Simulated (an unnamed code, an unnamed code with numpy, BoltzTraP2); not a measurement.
# Band extrema and thermoelectric coefficients of ZnO (zincite), part 2 of 3

Wanted: the gap, valleys, effective masses and constant-relaxation-time transport of ZnO (zincite).

unnamed code; DFT LDA, scalar-relativistic, plane waves, PAW.

So far, gap on the ground-state mesh (eV): step 2 (a first look on a coarse mesh) 0.734; step 3 (relaxing the atoms, k-mesh 9×9×6, smearing width 0.02 eV) 0.735.

## (5) Curvature at the band edges

Central differences along 13 directions give the curvature at each extremum. Two step lengths are used, which the caption names.

Contents of input.yaml:

```yaml
crystal:
  lattice:
    - [3.2493078425, 0.0, 0.0]
    - [-1.6246539213, 2.8139831364, 0.0]
    - [0.0, 0.0, 5.205709]
  atoms:
    - { symbol: Zn, position: [0.3333333333, 0.6666666667, 0.4991668338] }
    - { symbol: Zn, position: [0.6666666667, 0.3333333333, -0.0008331662] }
    - { symbol: O, position: [0.6666666667, 0.3333333333, 0.3798431662] }
    - { symbol: O, position: [0.3333333333, 0.6666666667, 0.8798431662] }
kpoints:
  mp_grid: { grid: [9, 9, 6] }
hamiltonian:
  xc: lda
scf:
  occupations: { method: gaussian, width: 0.01 }
  n_extra_bands: 10
output:
  eigenvalues: true
  eigenstates:
    kpoints:
      - [0.0, 0.0, 0.0]
      - [0.004137147, -0.002068574, 0.0]
      - [0.0, 0.003582875, 0.0]
      - [0.0, 0.0, 0.006628115]
      - [0.002925405, 0.001070772, 0.0]
      - [0.002925405, -0.003996177, 0.0]
      - [0.002925405, -0.001462702, 0.004686785]
      - [0.002925405, -0.001462702, -0.004686785]
      [... 98 more points cut here ...]
checkpoint:
  read: start.run
  write: ck
  compress: false
  write_wavefunctions: false
  write_every: 100000
```

Command:

```sh
dft run input.yaml --threads 4 --pin off --max-ram 9216MiB --backend cpu --events-out ev --progress --plain --runs-dir out
```

Numbers of over 12 decimals in the logs are rounded to 6 here.

The log of the run:

```text
[...]
Crystal: 4 atoms, lattice volume = 47.598 Å³
Basis set: ecut = 420 eV, 941 PW (Γ)
Bands: 28, of which v1, the nominal top of the filled ones, is band 18 counted from 1 (17 counted from 0)
Symmetry: 12 space group operations
[...]
k-points: 48 of 486 (time reversal used)
[...]
SCF iter   2: F=-7603.886208 eV  HF=-7603.886208 eV  |F-HF|=9.73e-11  |Δ(HF+E_count)|=   2.42e-9  Δρ=8.14e-7  dr2=2.40e-10  ethr=1.46e-12  ⟨swp⟩=4.7  Hψ=4276  notcnv=0
SCF 1 converged in 2 iterations: F = -7603.886208 eV  dr2 = 2.40e-10
[...]
SCF converged after 2 iterations
Free energy (F): -7603.886208 eV
[...]
Internal energy: -7603.886208 eV  (E = F + TS)
E sigma→0 (E₀):  -7603.886208 eV
Fermi energy:    7.137013 eV
[...]
--- Band table (eV; the first three rows and the last of 48) ---
  k-point 0: bands = [... 14 lower, 5.9648, 6.6854, 6.7696, 6.7696, 7.5043, 11.8421, 14.8807, 19.4294, ... 6 higher]
  k-point 1: bands = [... 14 lower, 6.0196, 6.1164, 6.7161, 6.7161, 8.1595, 11.6234, 15.0758, 19.4335, ... 6 higher]
  k-point 2: bands = [... 14 lower, 6.1693, 6.1693, 6.5719, 6.5719, 9.1556, 11.0215, 15.6697, 18.1049, ... 6 higher]
  k-point 47: bands = [... 14 lower, 4.0275, 4.0275, 5.5383, 5.5383, 14.6394, 14.6394, 14.6470, 14.6470, ... 6 higher]
```

The job ended after 3.4 s (4 threads of Arm Neoverse V2, shared host; peak memory 0.38 GiB; 13 s of CPU time).

Numbers from this step:

* gap: 0.7347 eV
* least direct gap at the extrema: 0.7347 eV

Principal masses from central differences at 0.008 and 0.03 1/Å; none where several bands meet, where no mass tensor could be fitted or where the gap at the point is too small for a parabola. Band extrema:

| band | point | k1 | k2 | k3 | valleys in the zone | degeneracy | E - E_VBM (eV) | direct gap there (eV) | m1 (m_e) | m2 (m_e) | m3 (m_e) | DOS mass of one valley (m_e) | conductivity mass (m_e) | non-parabolicity (1/eV) |
| --- | --- | --- | --- | --- | --- | --- | --- | --- | --- | --- | --- | --- | --- | --- |
| conduction | Γ | 0 | 0 | 0 | 1 | 1 | 0.7347 | 0.7347 | 0.135 | 0.135 | 0.139 | 0.136 | 0.136 | - |
| valence | Γ | 0 | 0 | 0 | 1 | 2 | 0 | 0.7347 | - | - | - | - | - | - |

Cartesian directions of the cell. Directional masses, by row:

| band | point | branch from the edge | offset from the edge (eV) | m along 100 (m_e) | m along 010 (m_e) | m along 001 (m_e) | m along 110 (m_e) | m along 101 (m_e) | m along 011 (m_e) | m along 111 (m_e) |
| --- | --- | --- | --- | --- | --- | --- | --- | --- | --- | --- |
| conduction | Γ | 1 | 0 | 0.135 | 0.135 | 0.139 | 0.135 | 0.137 | 0.137 | 0.136 |
| valence | Γ | 1 | 0 | 2.08 | 2.05 | 2.88 | 2.05 | 2.38 | 2.38 | 2.1 |
| valence | Γ | 2 | 0 | 0.149 | 0.149 | 2.88 | 0.149 | 0.285 | 0.285 | 0.218 |
| valence | Γ | 3 | 0.0842 | 2.1 | 2.1 | 0.151 | 2.1 | 0.283 | 0.283 | 0.4 |

Band alignment, in eV, zero at the valence-band maximum:

|  | energy (eV) |
| --- | --- |
| conduction Γ | 0.73 |
| valence Γ | 0.00 |
| valence Γ | 0.00 |
| valence Γ | -0.08 |

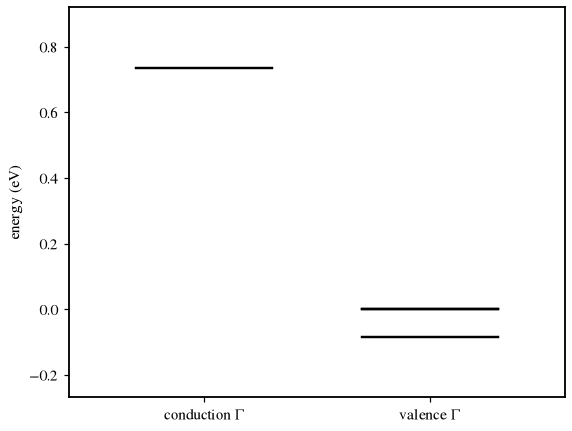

Band alignment.

The refined gap is 0.735 eV, within a few meV of the value on the ground-state mesh.

## (6) Transport from the interpolated bands

Boltzmann transport with one relaxation time: doping only moves the chemical potential, and τ drops out of the Seebeck and Hall coefficients.

This step: DFT LDA, scalar-relativistic, plane waves, PAW (unnamed code with numpy post-processing).

Numbers from this step:

* hole density-of-states mass at 300 K: 2.93 m_e, all valleys
* electron density-of-states mass at 300 K: 0.146 m_e, all valleys; rough where light
* gap used: 0.7347 eV

Rigid bands, constant relaxation time; rows that the mesh does not resolve are left out; y agrees with x. Transport, by row, the first 40 of 45 rows:

| T (K) | doping (cm^-3, + holes) | mu - E_VBM (eV) | S x (uV/K) | S z (uV/K) | sigma/tau x (1/(Ω m s)) | sigma/tau z (1/(Ω m s)) | kappa_e/tau x (W/(m K s)) | kappa_e/tau z (W/(m K s)) | S² sigma/tau x (W/(m K² s)) | S² sigma/tau z (W/(m K² s)) | R_H, B along z (cm³/C) | Lorenz number (1e-8 V²/K²) | conductivity mass (m_e) | minority/majority carriers | mean S with tau ~ 1/DOS (uV/K) |
| --- | --- | --- | --- | --- | --- | --- | --- | --- | --- | --- | --- | --- | --- | --- | --- |
| 300 | -1.00e21 | 1.911 | -10.2 | -10.6 | 5.94e19 | 6.21e19 | 4.36e14 | 4.52e14 | 6.17e9 | 7.00e9 | -0.00625 | 2.44 | 0.467 | 1.00e-33 | -1.9 |
| 300 | -3.00e20 | 1.413 | -16.6 | -16.2 | 2.47e19 | 2.54e19 | 1.80e14 | 1.85e14 | 6.82e9 | 6.67e9 | -0.0208 | 2.43 | 0.339 | 7.50e-25 | -2.4 |
| 300 | -1.00e20 | 1.128 | -27.8 | -27.7 | 1.08e19 | 1.11e19 | 7.79e13 | 8.03e13 | 8.33e9 | 8.51e9 | -0.0626 | 2.41 | 0.259 | 1.40e-19 | -7.9 |
| 300 | -3.00e19 | 0.9374 | -51.4 | -53.2 | 4.09e18 | 4.12e18 | 2.87e13 | 2.90e13 | 1.08e10 | 1.17e10 | -0.209 | 2.34 | 0.206 | 7.50e-16 | -21.5 |
| 300 | -1.00e19 | 0.8368 | -93.3 | -95 | 1.59e18 | 1.57e18 | 1.03e13 | 1.02e13 | 1.38e10 | 1.41e10 | -0.628 | 2.17 | 0.178 | 1.10e-13 | -62.9 |
| 300 | -1.00e18 | 0.7319 | -248.7 | -248.5 | 1.78e17 | 1.74e17 | 1.01e12 | 1.01e12 | 1.10e10 | 1.08e10 | -6.31 | 1.9 | 0.16 | 6.40e-11 | -203.6 |
| 300 | -1.00e17 | 0.6669 | -441.2 | -440.6 | 1.80e16 | 1.78e16 | 9.98e10 | 9.97e10 | 3.51e9 | 3.45e9 | -63.1 | 1.85 | 0.157 | 7.90e-9 | -393.1 |
| 300 | 1.00e17 | 0.1845 | 829.4 | 847.8 | 1.63e15 | 1.03e15 | 9.18e9 | 6.56e9 | 1.12e9 | 7.38e8 | 121 | 1.93 | 1.97 | 8.10e-9 | 775 |
| 300 | 1.00e18 | 0.125 | 631 | 649.4 | 1.63e16 | 1.03e16 | 9.18e10 | 6.56e10 | 6.50e9 | 4.33e9 | 12 | 1.93 | 1.97 | 8.00e-11 | 576.7 |
| 300 | 3.00e18 | 0.0964 | 536.5 | 554.9 | 4.90e16 | 3.08e16 | 2.75e11 | 1.97e11 | 1.41e10 | 9.49e9 | 4.01 | 1.94 | 1.97 | 8.90e-12 | 482.2 |
| 300 | 1.00e19 | 0.0648 | 433.3 | 451.7 | 1.63e17 | 1.03e17 | 9.20e11 | 6.58e11 | 3.06e10 | 2.10e10 | 1.2 | 1.94 | 1.97 | 7.90e-13 | 379.2 |
| 300 | 3.00e19 | 0.0351 | 340.1 | 358.7 | 4.87e17 | 3.08e17 | 2.77e12 | 1.98e12 | 5.63e10 | 3.97e10 | 0.391 | 1.96 | 1.98 | 8.30e-14 | 286.6 |
| 300 | 1.00e20 | -5.00e-4 | 241.4 | 260.2 | 1.60e18 | 1.03e18 | 9.36e12 | 6.73e12 | 9.30e10 | 6.99e10 | 0.111 | 2.01 | 2 | 6.30e-15 | 189.7 |
| 300 | 3.00e20 | -0.0409 | 160.8 | 179 | 4.58e18 | 3.13e18 | 2.87e13 | 2.10e13 | 1.18e11 | 1.00e11 | 0.0324 | 2.13 | 2.07 | 4.40e-16 | 112.2 |
| 300 | 1.00e21 | -0.1068 | 96.7 | 109.5 | 1.39e19 | 1.07e19 | 9.49e13 | 7.40e13 | 1.30e11 | 1.29e11 | 0.00825 | 2.29 | 2.2 | 1.00e-17 | 59.3 |
| 600 | -3.00e20 | 1.407 | -33.5 | -33.1 | 2.45e19 | 2.52e19 | 3.54e14 | 3.64e14 | 2.76e10 | 2.76e10 | -0.0209 | 2.41 | 0.341 | 2.00e-12 | -5.7 |
| 600 | -1.00e20 | 1.118 | -55.5 | -55.9 | 1.06e19 | 1.09e19 | 1.48e14 | 1.52e14 | 3.26e10 | 3.41e10 | -0.0631 | 2.33 | 0.263 | 1.60e-9 | -17.3 |
| 600 | -3.00e19 | 0.9223 | -99.9 | -101.9 | 3.93e18 | 3.98e18 | 5.09e13 | 5.16e13 | 3.92e10 | 4.13e10 | -0.211 | 2.16 | 0.214 | 2.40e-7 | -52.1 |
| 600 | -1.00e19 | 0.8109 | -163.8 | -166.2 | 1.47e18 | 1.46e18 | 1.76e13 | 1.77e13 | 3.94e10 | 4.05e10 | -0.636 | 2 | 0.192 | 6.30e-6 | -115.5 |
| 600 | -3.00e18 | 0.7256 | -253.2 | -255.3 | 4.66e17 | 4.62e17 | 5.29e12 | 5.34e12 | 2.98e10 | 3.01e10 | -2.12 | 1.91 | 0.182 | 1.10e-4 | -202.6 |
| 600 | -1.00e18 | 0.6617 | -342.9 | -344.9 | 1.58e17 | 1.57e17 | 1.79e12 | 1.80e12 | 1.86e10 | 1.86e10 | -6.36 | 1.9 | 0.179 | 0.0011 | -291.2 |
| 600 | -1.00e17 | 0.5446 | -516 | -521.3 | 1.78e16 | 1.76e16 | 4.53e11 | 3.94e11 | 4.74e9 | 4.78e9 | -56.4 | 4.08 | - | 0.098 | -477.9 |
| 600 | 1.00e17 | 0.4242 | 67.1 | -43.1 | 3.34e15 | 2.91e15 | 1.41e12 | 1.23e12 | 15000000 | 5400000 | -137 | 70.4 | - | 0.098 | -663 |
| 600 | 1.00e18 | 0.3104 | 715.9 | 729.5 | 1.47e16 | 1.10e16 | 4.87e11 | 4.56e11 | 7.54e9 | 5.84e9 | 8.58 | 5.9 | 2.09 | 0.0012 | -185.2 |
| 600 | 3.00e18 | 0.2536 | 640.6 | 660.8 | 4.36e16 | 3.24e16 | 6.22e11 | 5.20e11 | 1.79e10 | 1.41e10 | 3.2 | 2.46 | 2.12 | 1.30e-4 | 393.7 |
| 600 | 1.00e19 | 0.1911 | 539.3 | 560.2 | 1.45e17 | 1.08e17 | 1.75e12 | 1.40e12 | 4.22e10 | 3.38e10 | 0.971 | 2.06 | 2.13 | 1.20e-5 | 460.5 |
| 600 | 3.00e19 | 0.1335 | 445.4 | 466.3 | 4.34e17 | 3.23e17 | 5.17e12 | 4.13e12 | 8.61e10 | 7.03e10 | 0.323 | 2.02 | 2.13 | 1.30e-6 | 383.7 |
| 600 | 1.00e20 | 0.0685 | 343.8 | 364.3 | 1.44e18 | 1.08e18 | 1.72e13 | 1.38e13 | 1.70e11 | 1.43e11 | 0.0953 | 2.03 | 2.14 | 1.10e-7 | 284.9 |
| 600 | 3.00e20 | 0.0041 | 255 | 274.2 | 4.24e18 | 3.26e18 | 5.15e13 | 4.17e13 | 2.76e11 | 2.45e11 | 0.0307 | 2.05 | 2.16 | 1.10e-8 | 198.7 |
| 600 | 1.00e21 | -0.0825 | 168 | 183.3 | 1.36e19 | 1.11e19 | 1.70e14 | 1.42e14 | 3.84e11 | 3.73e11 | 0.00877 | 2.1 | 2.21 | 6.00e-10 | 120.1 |
| 900 | -3.00e20 | 1.397 | -50.3 | -50 | 2.42e19 | 2.49e19 | 5.16e14 | 5.31e14 | 6.13e10 | 6.22e10 | -0.0211 | 2.36 | 0.345 | 4.10e-8 | -10.2 |
| 900 | -1.00e20 | 1.103 | -82.4 | -82.9 | 1.03e19 | 1.06e19 | 2.08e14 | 2.13e14 | 7.01e10 | 7.30e10 | -0.0637 | 2.24 | 0.27 | 5.40e-6 | -30.4 |
| 900 | -3.00e19 | 0.8964 | -141.4 | -143.4 | 3.72e18 | 3.78e18 | 6.91e13 | 7.01e13 | 7.44e10 | 7.77e10 | -0.214 | 2.06 | 0.226 | 2.60e-4 | -82.9 |
| 900 | -1.00e19 | 0.7687 | -215.3 | -217.8 | 1.36e18 | 1.37e18 | 2.45e13 | 2.47e13 | 6.29e10 | 6.48e10 | -0.641 | 2.01 | 0.208 | 0.004 | -156.9 |
| 900 | -3.00e18 | 0.6622 | -300.9 | -304.4 | 4.46e17 | 4.46e17 | 1.07e13 | 1.03e13 | 4.03e10 | 4.13e10 | -2.02 | 2.63 | - | 0.05 | -247.7 |
| 900 | -1.00e18 | 0.5937 | -342.9 | -350.9 | 2.02e17 | 2.01e17 | 1.07e13 | 9.60e12 | 2.37e10 | 2.47e10 | -4.4 | 5.7 | - | 0.28 | -316.6 |
| 900 | -1.00e17 | 0.5485 | -326.2 | -344.3 | 1.22e17 | 1.20e17 | 1.44e13 | 1.26e13 | 1.30e10 | 1.42e10 | -6.88 | 12.6 | - | 0.87 | -364 |
| 900 | 1.00e17 | 0.5379 | -310.4 | -332.4 | 1.09e17 | 1.07e17 | 1.56e13 | 1.37e13 | 1.05e10 | 1.18e10 | -7.47 | 15.4 | - | 0.87 | -375.1 |
| 900 | 1.00e18 | 0.4938 | -165.3 | -209.5 | 7.54e16 | 7.19e16 | 2.15e13 | 1.90e13 | 2.06e9 | 3.16e9 | -8.7 | 30.9 | - | 0.28 | -420.5 |
| 900 | 3.00e18 | 0.43 | 243.2 | 191.7 | 6.84e16 | 6.04e16 | 2.36e13 | 2.24e13 | 4.05e9 | 2.22e9 | -3.75 | 39.2 | - | 0.055 | -474.9 |

Mean of the diagonal. Table of Seebeck coefficient by p-type doping:

| p-type doping (cm^-3) | 300 K (μV/K) | 600 K (μV/K) | 900 K (μV/K) |
| --- | --- | --- | --- |
| 1.0e17 | 836 | 30.4 | -318 |
| 1.0e18 | 637 | 720 | -180 |
| 3.0e18 | 543 | 647 | 226 |
| 1.0e19 | 439 | 546 | 534 |
| 3.0e19 | 346 | 452 | 505 |
| 1.0e20 | 248 | 351 | 410 |
| 3.0e20 | 167 | 261 | 318 |
| 1.0e21 | 101 | 173 | 222 |

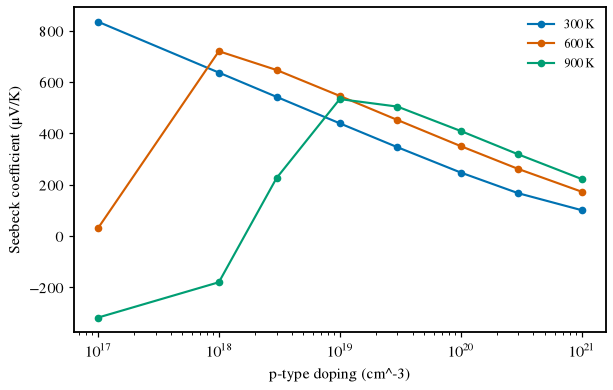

Seebeck coefficient against p-type doping.

The density of states by energy, zero at the valence-band maximum; read off at these points:

| energy (eV) | density of states (states/eV/cell) |
| --- | --- |
| -1.40 | 3.82 |
| -1.24 | 5.86 |
| -1.20 | 5.18 |
| -1.10 | 6.04 |
| -1.00 | 4.78 |
| -0.80 | 3.63 |
| -0.60 | 2.41 |
| -0.40 | 1.75 |
| -0.20 | 1.09 |
| 0.00 | 0.047 |
| 0.20 | 0 |
| 0.40 | 0 |
| 0.60 | 0 |
| 0.80 | 0.005 |
| 1.00 | 0.017 |
| 1.20 | 0.0280 |
| 1.40 | 0.0420 |
| 1.60 | 0.072 |
| 1.80 | 0.082 |
| 2.00 | 0.086 |
| 2.20 | 0.126 |

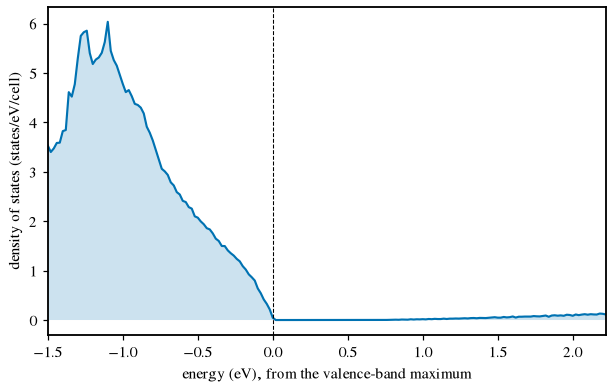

Density of states, plotted against energy.

The hot, lightly doped rows show conduction by both carriers. Its onset is set by the gap, which a semilocal level does not get right.

Settings: bands on 24×24×12 points, 2657 star functions (5 a point), sums on 135×135×72; no shift of the gap.

The thermal density-of-states mass of electrons, 0.15 mₑ, agrees with 0.14 mₑ from the curvature and the valley count.

## (7) BoltzTraP2

A public code on the same bands checks the own sums.

This step: DFT LDA, scalar-relativistic, plane waves, PAW; rigid bands, constant relaxation time (BoltzTraP2 26.3.1).

Command:

```sh
btp2 -vv -n 4 interpolate -m 5 -e -0.1 -E 0.1 boltztrap.boltztrap
btp2 -vv -n 4 integrate interpolation.bt2 250:800:250
```

The log of the run:

```text
[... loader messages cut ...]
INFO    │ successfully loaded a VASP calculation
INFO    │ Fermi energy: 0.262280
INFO    │ Number of independent second-order linear response tensors: 2
INFO    │ Nvalence (before BANDANA) = 36.0
INFO    │ BANDANA output
INFO    │ 12 0.096964 0.165636 True
INFO    │ 13 0.108147 0.221216 True
INFO    │ 14 0.115654 0.234143 True
INFO    │ 15 0.148007 0.245684 True
INFO    │ 16 0.177600 0.248779 True
INFO    │ 17 0.182635 0.248779 True
INFO    │ 18 0.275778 0.537987 True
INFO    │ Nvalence (after BANDANA chops off low and high lying bands) = 12.0
INFO    │ there are 427 irreducible k points in the input
INFO    │ 2135 irreducible k points have been requested
INFO    │ 24 unique rotations
INFO    │ 51240 total k points in the sphere
INFO    │ 2510 irreducible k points have been generated
INFO    │ the interpolation took 0.789 s
INFO    │ about to save the results to <dir>
INFO    │ saving the results took 0.0982 s
INFO    │ successfully loaded a BT2 calculation
INFO    │ Fermi energy: 0.262280
INFO    │ sucessfully loaded interpolation.bt2
INFO    │ rebuilding the bands took 0.408 s
INFO    │ computing the DOS took 0.338 s
INFO    │ smoothing the DOS took 0.000647 s
INFO    │ Temperatures: [250. 500. 750.]
INFO    │ Fermi level from DFT: 0.262280
INFO    │ Refined Fermi level: 0.262303
INFO    │ Intrinsic chemical potential for each T: [0.26230266 0.26230266 0.26230266]
INFO    │ Chemical potentials: [0.11888792 0.11928355 0.11967917 ... 0.51372352 0.51411915 0.51451478]
INFO    │ computing the FD moments took 0.304 s
INFO    │ trace output file: interpolation.trace
INFO    │ conductivity/seebeck output file: interpolation.condtens
INFO    │ Hall coefficient output file: interpolation.halltens
INFO    │ JSON output file: interpolation.btj
```

The job ended after 5.2 s (4 threads; peak memory 0.49 GiB).

(Part 2 of 3 ends here.)

[Launcher and loader lines and one remark on files are left out of these logs.]

[Logs are printed without paths, hosts, clocks, repeated set-up lines and the standing remarks that a program may print on its own settings, such as how far it seeks lower states.]

[Hosts, paths, dates, database ids (printed as entryN), source tags and the programs' standing remarks are cut or masked in the printed files.]
